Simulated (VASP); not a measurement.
# The band structure of NaI

NaI, cubic, space group Fm3̄m (No. 225), a = 6.473 Å. These bands were computed with TB-mBJ and spin–orbit coupling in VASP (a plane-wave cutoff of 350 eV and 6 × 6 × 6 k-points). Dots are the computed points. Zero is the top of the valence band.

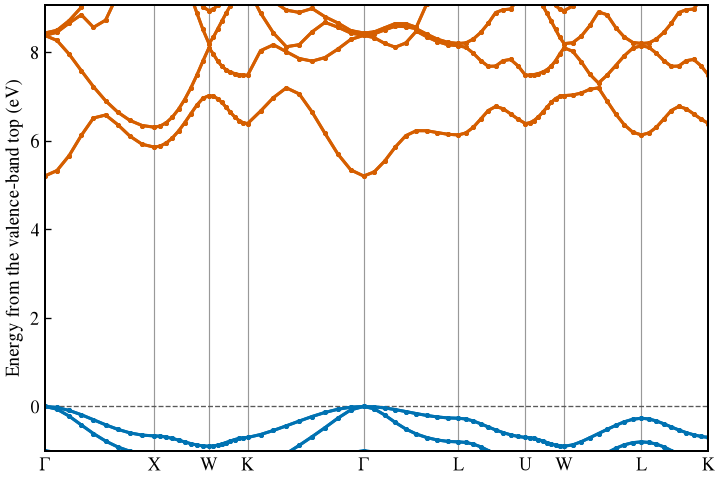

Both band edges lie at Γ on this path. The smallest gap on the path, 5.21 eV, is a vertical one to within 0.01 eV.

| point | highest filled (eV) | lowest empty (eV) | difference (eV) |
| --- | --- | --- | --- |
| Γ | 0.00 | 5.21 | 5.21 |
| X | −0.66 | 5.86 | 6.52 |
| W | −0.90 | 7.02 | 7.92 |
| K | −0.70 | 6.39 | 7.09 |
| L | −0.27 | 6.13 | 6.40 |
| U | −0.70 | 6.39 | 7.09 |

Measured cost: 2.2 min on 4 MPI ranks of Intel Xeon Platinum 8259CL at 2.50GHz (Skylake/Cascade Lake), shared host (VASP, SCF and bands, TB-mBJ, spin-orbit, NaI, 2 atoms, k-mesh 6×6×6, cutoff 350 eV).
